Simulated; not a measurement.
# TiC: why a crystal expands when it is heated

TiC in the cubic space group Fm3̄m. Phonons at six volumes (PBEsol) give the vibrational free energy that is added to the static energy. Triangles mark the minima; the curves are shifted so that they don't overlap.

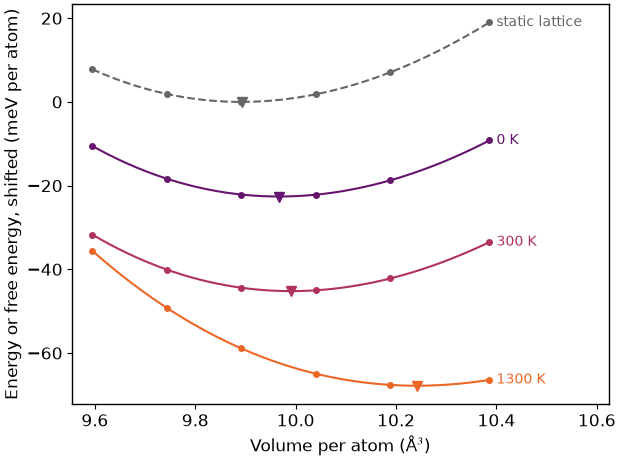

Zero-point vibrations alone move the best volume from 9.89 to 9.97 Å³ per atom, by 0.76 %. At 1300 K the minimum lies at 10.24 Å³, 2.7 % above that at 0 K. Where phonons soften on expansion, a larger volume gains entropy, and with temperature that outweighs the elastic cost.

Unless a measurement is named, the values are calculated.

Cost of the run (DFPT phonons, PBEsol, TiC, 2 atoms, k-mesh 16×16×16, cutoff 420 eV, q-mesh 4×4×4): 2 min of wall time on 8 threads of Arm Neoverse V1, shared host.
